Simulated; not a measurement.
# Spin waves in KMnAs

KMnAs in the tetragonal space group P4/nmm, with a = 4.372 Å and c = 7.975 Å. Magnons computed with PBEsol, from exchange couplings between the atomic moments.

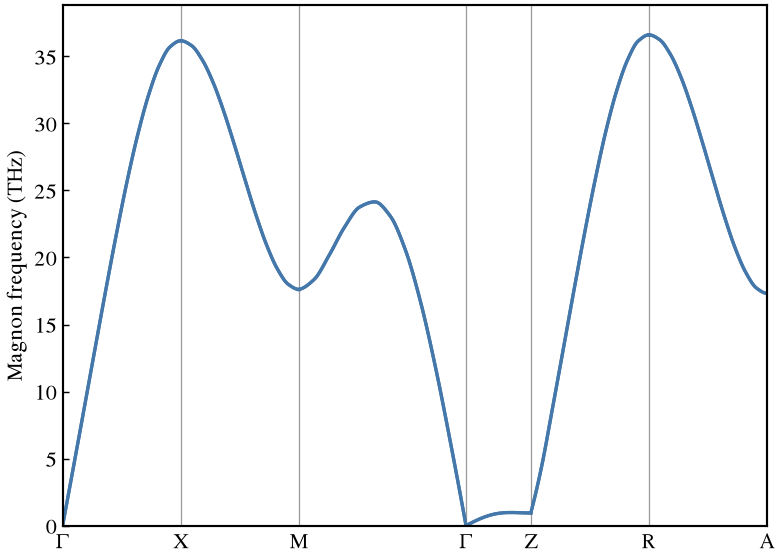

The order computed is antiferromagnetic, with moments of 3.67 μB on Mn. Of the magnetic orders that were compared for this material it has the lowest energy; the real crystal may still order differently. Two branches, one for each magnetic atom of the cell and coinciding, reach up to 36.61 THz, at R. From Γ towards X the energy starts out roughly in proportion to the wavevector, as it should in an antiferromagnet. Spin–orbit coupling, which would open a small gap at Γ, is left out.

The structure is taken as given: this run doesn't tell whether it is the form that the compound takes at room conditions.

Run time: 3.6 min on 8 threads of Arm Neoverse V2, shared host (SCF, exchange couplings and bands, from a saved state, PBEsol, spin-polarised, KMnAs, 6 atoms, k-mesh 8×8×6, cutoff 420 eV). The earlier runs whose files it reads are not counted.
